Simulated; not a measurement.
# Neighbours in Al, shell by shell

Al in the hexagonal space group P6₃/mmc, with a = 2.839 Å and c = 4.666 Å. Cell and atoms were relaxed with PBEsol.

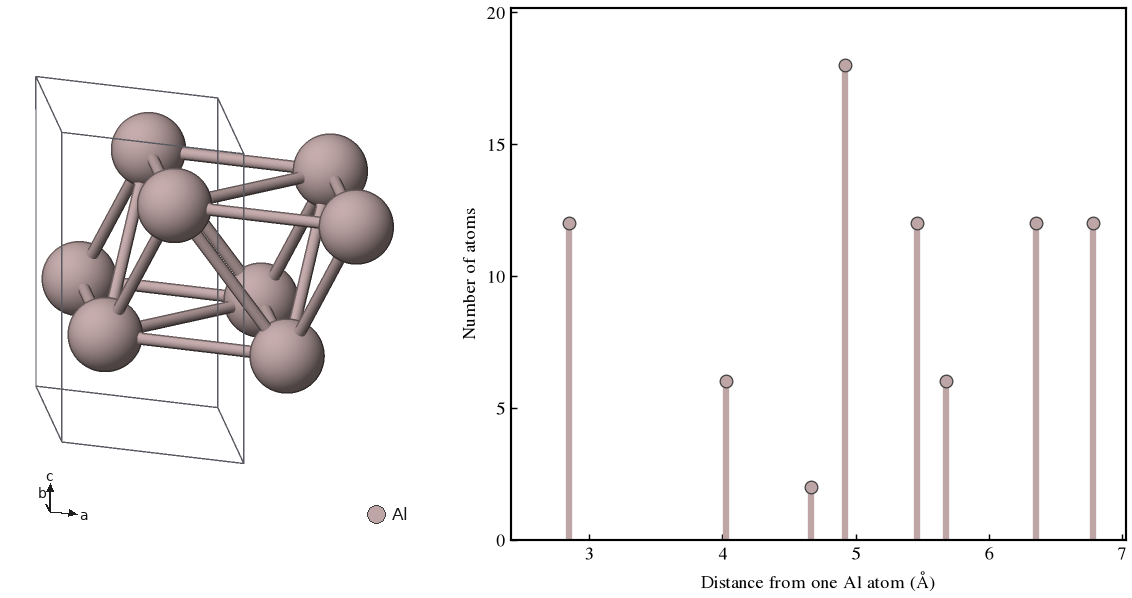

Counting outward from one Al, the atoms come in shells: 12 Al at 2.85 Å, 6 Al at 4.02 Å, 2 Al at 4.67 Å and 18 Al at 4.92 Å. These are the distances at which a pair distribution function of the crystal peaks.

| distance (Å) | element | atoms |
| --- | --- | --- |
| 2.845 | Al | 12 |
| 4.024 | Al | 6 |
| 4.666 | Al | 2 |
| 4.922 | Al | 18 |
| 5.462 | Al | 12 |
| 5.679 | Al | 6 |
| 6.354 | Al | 12 |
| 6.779 | Al | 12 |

This is not the usual form of Al, which has the space group Fm3̄m.

Measured cost: 1.8 s on 4 threads of Arm Neoverse V2, shared host (cell relaxation, PBEsol, Al, 2 atoms, k-mesh 15×15×8, cutoff 544.2 eV).
